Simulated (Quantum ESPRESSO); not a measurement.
# Phonon dispersion of Ta

Ta in the cubic space group Im3̄m, with a = 3.320 Å. Frequencies computed with PBE in Quantum ESPRESSO by density-functional perturbation theory on 4 × 4 × 4 wavevectors (a plane-wave cutoff of 789 eV and 16 × 16 × 16 k-points), at the computed lattice constants. The density of states beside it is slightly smoothed.

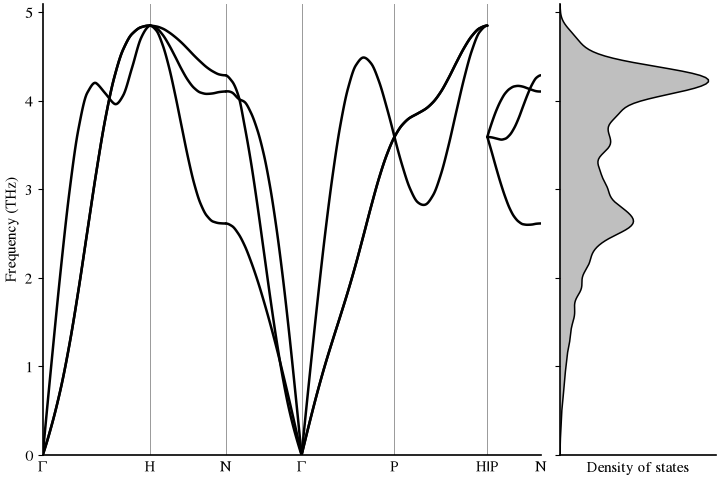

**What is the highest frequency on the path, in THz and in cm⁻¹?** 4.85 THz, which is 162 cm⁻¹.

**Which of the acoustic branches coincide along a line from Γ?** Along Γ–P, for example, the two lowest branches coincide: they are the transverse acoustic pair, which reaches 3.59 THz at P.

**How many atoms does the primitive cell hold, judging by the number of branches?** One: there are 3 branches, three for each atom.

Wall times in the study that this comes from, which may hold more runs than are used here (PBE, Ta, 1 atom, k-mesh 16×16×16, cutoff 58 Ry, q-mesh 4×4×4), on shared hosts:

| program | run | hardware | wall time |
| --- | --- | --- | --- |
| Quantum ESPRESSO's ph.x | phonons by linear response | 4 MPI ranks of Arm Neoverse V1 | 43 min |
| Quantum ESPRESSO's matdyn.x | phonon dispersion | 1 thread of Arm Neoverse V1 | 0.45 s |

Each time is that of one step. Some steps read the files of earlier runs, which need not all be listed here.

[This study's Quantum ESPRESSO runs used version 7.5.]
